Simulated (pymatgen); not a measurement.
# Ti₃Rh₅: X-ray and neutron lines compared

Ti₃Rh₅, orthorhombic, space group Pbam (No. 55), a = 5.360 Å, b = 10.420 Å and c = 4.080 Å. Both patterns were computed from this one structure by kinematic theory, for Cu Kα radiation (1.5418 Å) and neutrons of 1.494 Å (nuclear scattering alone). The axis d doesn’t depend on the wavelength, so lines of the same planes stand at the same place.

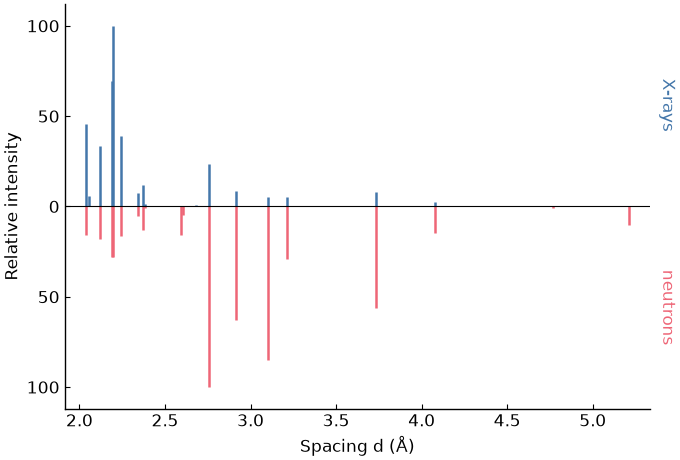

In the range that both cover, (041) (d = 2.196 Å) is the strongest line with X-rays and (121) (d = 2.755 Å) with neutrons. (111) goes from 5 % with X-rays to 85 % with neutrons. (041) goes from 100 % with X-rays to 28 % with neutrons. X-rays scatter from electrons, so Rh with 45 of them outweighs Ti with 22, and the atoms' scattering falls off towards small d. Neutrons scatter from nuclei, without such a fall-off, and with scattering lengths that have nothing to do with the number of electrons: 5.9 fm for Rh and −3.4 fm for Ti. The negative sign of Ti means a phase opposite to that of the other nuclei. The X-ray pattern was computed with B factors of 0.6 to 0.9 Å², the neutron pattern with a B factor of 0.3 Å². Both patterns are scaled to their strongest line in the range shown; lines under about 0.5 % are missing.

Wall times of the underlying runs (pymatgen, Ti3Rh5), all on 1 thread of Arm Neoverse V2, shared host:

| run | wall time |
| --- | --- |
| X-ray powder pattern | 1.1 s |
| neutron powder pattern | 1.1 s |
